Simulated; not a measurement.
# LuCuS₂: electron bands

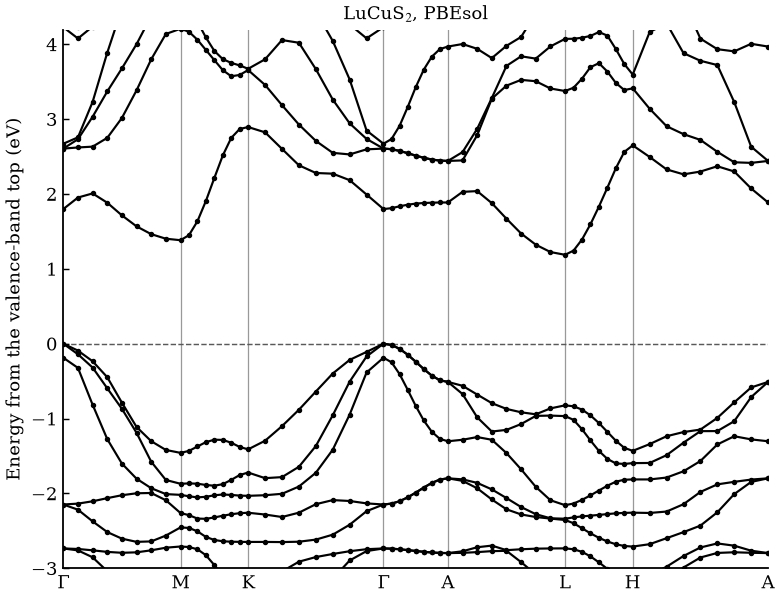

LuCuS₂, trigonal, space group P3m1 (No. 156), with a = 3.799 Å and c = 5.989 Å. These bands were calculated with the PBEsol functional (a plane-wave cutoff of 420 eV and 9 × 9 × 6 k-points). Dots are the computed points. Zero is the top of the valence band.

On the lines shown, the highest filled state is at Γ, the lowest empty one at L. The gap between them is 1.19 eV and indirect; the smallest vertical gap is 1.80 eV, at Γ. Gaps from PBEsol tend to fall short of measured ones, often by a third or more. The structure is taken as given: this run doesn't tell whether it is the form that the compound takes at room conditions.

| point | highest filled (eV) | lowest empty (eV) | difference (eV) |
| --- | --- | --- | --- |
| Γ | 0.00 | 1.80 | 1.80 |
| M | −1.46 | 1.38 | 2.84 |
| K | −1.41 | 2.89 | 4.31 |
| A | −0.51 | 1.89 | 2.40 |
| L | −0.82 | 1.19 | 2.01 |
| H | −1.43 | 2.65 | 4.08 |

Measured cost of the runs behind these results (PBEsol, LuCuS2, 4 atoms, k-mesh 9×9×6, cutoff 420 eV), all on 2 threads of AMD EPYC 9R45 (Zen 5), shared host:

| run | dense mesh | wall time |
| --- | --- | --- |
| cell relaxation | – | 6.3 s |
| SCF, dense-mesh levels and bands, from a saved state | 18×18×10 | 12 s |
